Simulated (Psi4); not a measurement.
# CH2F2 (difluoromethane): SVWN5/aug-cc-pVDZ

Aim: the energy change on altering one bond length of CH2F2 (difluoromethane) at SVWN5/aug-cc-pVDZ, from 2 runs. 

Program for the calculation: Psi4 1.11.

**Measured values to compare with.**

NIST CCCBDB quotes, for the gas: dipole moment 1.97 D.

The runs below are set against these values where they give the same quantity.

## 1. The molecule

CH2F2: 5 atoms, total charge 0, spin state singlet. SMILES: `FCF`. The coordinates come from a PBE0-D4/def2-TZVP relaxation.

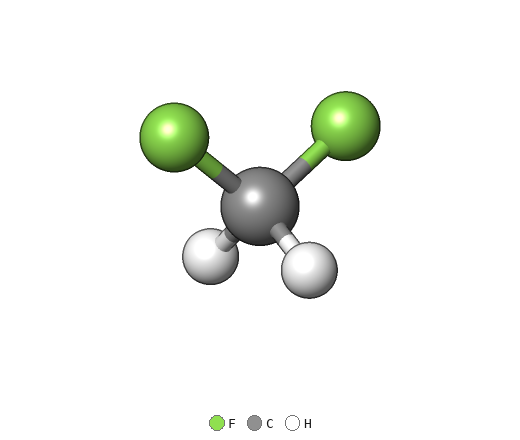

Viewed from a chosen angle; fluorine green, carbon grey, hydrogen white.

## 2. Energy and gradient at SVWN5/aug-cc-pVDZ

The input, ch2f2.xyz:

```xyz
5
CH2F2
F     -1.073300     0.191200     0.698300
C      0.010100    -0.016900    -0.082300
F      1.090500    -0.179200     0.713200
H     -0.142700    -0.932900    -0.659500
H      0.165300     0.864200    -0.711100
```

The input, calc.py:

```python
import psi4

psi4.set_memory(1600000000)
psi4.set_num_threads(1)
psi4.set_output_file('ch2f2.out', False)

with open('ch2f2.xyz') as f:
    atoms = ''.join(f.readlines()[2:])
geom = psi4.geometry('0 1\n' + atoms + 'symmetry c1')

psi4.set_options({
    'basis': 'aug-cc-pVDZ',
    'reference': 'rks',
    'puream': True,
    'e_convergence': 1e-09,
    'd_convergence': 1e-08,
    'scf_type': 'pk',
    'dft_radial_points': 99,
    'dft_spherical_points': 590,
})

energy_value = psi4.gradient("scf", dft_functional={"name": "SVWN5", "x_functionals": {"LDA_X": {}}, "c_functionals": {"LDA_C_VWN": {}}})
print('gradient / Eh bohr^-1')
print(energy_value.np.round(6))
```

Command:

```
$ python calc.py
```

ch2f2.out:

```text
[...]
  Running in c1 symmetry.
[...]
  Nuclear repulsion =   77.468210530799951
[...]
  Multiplicity = 1
[...]
  Nalpha       = 13
  Nbeta        = 13
[...]
    Number of basis functions: 87
[...]
   @RKS iter   1:  -237.27194583553762   -1.75102e-01   5.47542e-03 DIIS/ADIIS
[...]
   @RKS iter  11:  -237.37996041833625   -8.24230e-13   1.11333e-09 DIIS
[...]
    Orbital Energies [Eh]
    ---------------------
    Doubly Occupied:
       1A    -24.130467     2A    -24.130452     3A     -9.937468
       4A     -1.164391     5A     -1.106236     6A     -0.647402
       7A     -0.508583     8A     -0.505029     9A     -0.503323
      10A     -0.377406    11A     -0.373331    12A     -0.360314
      13A     -0.301030
[...]
  @RKS Final Energy:  -237.37996041833625
   => Energetics <=
    Nuclear Repulsion Energy =             77.4682105307999507
    One-Electron Energy =                -484.2947336382076173
    Two-Electron Energy =                 194.8260067265995872
    DFT Exchange-Correlation Energy =     -25.3794440375282093
    Empirical Dispersion Energy =           0.0000000000000000
    VV10 Nonlocal Energy =                  0.0000000000000000
    Total Energy =                       -237.3799604183362533
[...]
 Multipole Moments:
 ------------------------------------------------------------------------------------
     Multipole            Electronic (a.u.)      Nuclear  (a.u.)        Total (a.u.)
 ------------------------------------------------------------------------------------
 L = 1.  Multiply by 2.5417464519 to convert [e a0] to [Debye]
 Dipole X            :         -0.0037116            0.0050676            0.0013560
 Dipole Y            :          0.0548394           -0.0757344           -0.0208950
 Dipole Z            :          1.8924142           -2.6109082           -0.7184940
 Magnitude           :                                                    0.7187990
[...]
  -Total Gradient:
     Atom            X                  Y                   Z
    ------   -----------------  -----------------  -----------------
       1        0.005672702414    -0.001099431377    -0.004539939286
       2       -0.000013861652    -0.000171891753    -0.003511065929
       3       -0.005652482753     0.000840558789    -0.004621162151
       4        0.001790708270     0.010687952541     0.006051903410
       5       -0.001797055952    -0.010257296539     0.006616082007
[...]
```

On the terminal:

```text
gradient / Eh bohr^-1
[[ 5.6730e-03 -1.0990e-03 -4.5400e-03]
 [-1.4000e-05 -1.7200e-04 -3.5110e-03]
 [-5.6520e-03  8.4100e-04 -4.6210e-03]
 [ 1.7910e-03  1.0688e-02  6.0520e-03]
 [-1.7970e-03 -1.0257e-02  6.6160e-03]]
```

Wall time 21 s (1 thread of AMD EPYC 7R43 (Zen 3), shared host); peak memory 0.52 GiB.

## 3. The distorted shape: a single-point energy at SVWN5/aug-cc-pVDZ

The input, job.in:

```
memory 1600 MB

molecule {
  0 1
  F     -1.259544    -0.866143     1.452876
  C     -0.176144    -1.074243     0.672276
  F      0.904256    -1.236543     1.467776
  H     -0.328944    -1.990243     0.095076
  H      0.165300     0.864200    -0.711100
  symmetry c1
  no_reorient
  no_com
}

set basis aug-cc-pVDZ
set puream true
set e_convergence 1e-09
set d_convergence 1e-08
set scf_type pk
set dft_radial_points 99
set dft_spherical_points 590

e_tot = energy("scf", dft_functional={"name": "SVWN5", "x_functionals": {"LDA_X": {}}, "c_functionals": {"LDA_C_VWN": {}}})
print_variables()
```

Command:

```
$ psi4 job.in job.out -n 1
```

job.out:

```text
[...]
  Running in c1 symmetry.
[...]
  Nuclear repulsion =   74.049094938264716
[...]
  Multiplicity = 1
[...]
  Nalpha       = 13
  Nbeta        = 13
[...]
    Number of basis functions: 87
[...]
   @RKS iter   1:  -236.95363407876448   -4.93295e-02   6.90994e-03 DIIS/ADIIS
[...]
   @RKS iter  13:  -237.22440987389265   -1.22213e-12   9.71370e-09 DIIS
[...]
    Orbital Energies [Eh]
    ---------------------
    Doubly Occupied:
       1A    -24.169618     2A    -24.169600     3A     -9.990893
       4A     -1.194514     5A     -1.137616     6A     -0.653190
       7A     -0.537577     8A     -0.529471     9A     -0.476010
      10A     -0.408904    11A     -0.389553    12A     -0.383655
      13A     -0.243575
[...]
  @RKS Final Energy:  -237.22440987389265
   => Energetics <=
    Nuclear Repulsion Energy =             74.0490949382647159
    One-Electron Energy =                -476.8270229592275200
    Two-Electron Energy =                 190.7005736843131274
    DFT Exchange-Correlation Energy =     -25.1470555372429736
    Empirical Dispersion Energy =           0.0000000000000000
    VV10 Nonlocal Energy =                  0.0000000000000000
    Total Energy =                       -237.2244098738926539
[...]
 Multipole Moments:
 ------------------------------------------------------------------------------------
     Multipole            Electronic (a.u.)      Nuclear  (a.u.)        Total (a.u.)
 ------------------------------------------------------------------------------------
 L = 1.  Multiply by 2.5417464519 to convert [e a0] to [Debye]
 Dipole X            :          8.2653719           -8.3489990           -0.0836270
 Dipole Y            :         49.5719398          -50.0695693           -0.4976295
 Dipole Z            :        -56.3606442           56.1314800           -0.2291643
 Magnitude           :                                                    0.5542065
[...]
```

Run time: 16 s. Hardware: 1 thread of AMD EPYC 7R43 (Zen 3), shared host; peak memory 0.52 GiB.

## 4. Results

Level: SVWN5/aug-cc-pVDZ.

| quantity | value |
| --- | --- |
| first shape: total energy | -237.37996 Eh |
| first shape: dipole moment | 1.83 D |
| first shape: HOMO energy | -8.19 eV |
| first shape: LUMO energy | -0.38 eV |
| first shape: HOMO–LUMO gap | 7.82 eV |
| first shape: largest force on an atom | 0.638 eV/Å |
| distorted shape: total energy | -237.22441 Eh |
| distorted shape: dipole moment | 1.41 D |
| distorted shape: HOMO energy | -6.63 eV |
| distorted shape: LUMO energy | -4.44 eV |
| distorted shape: HOMO–LUMO gap | 2.19 eV |
| energy change with the C2–H5 bond stretched from 1.094 to 2.406 Å | 4.233 eV |

What this shows: One bond (distorted shape) is far stretched, which a spin-restricted single reference describes badly; a broken-symmetry solution may lie lower. With the C2–H5 bond stretched from 1.094 to 2.406 Å the energy rises by 4.23 eV (408 kJ/mol). The first shape isn't relaxed at this level, so the change isn't measured from a minimum. A restricted reference can't describe the breaking bond well at this length. The largest force (first shape) is 0.64 eV/Å: the shape isn't a stationary point for this species at this level. The measured dipole moment is 1.97 D (NIST CCCBDB); the computed value is 0.14 D (7 %) too low.
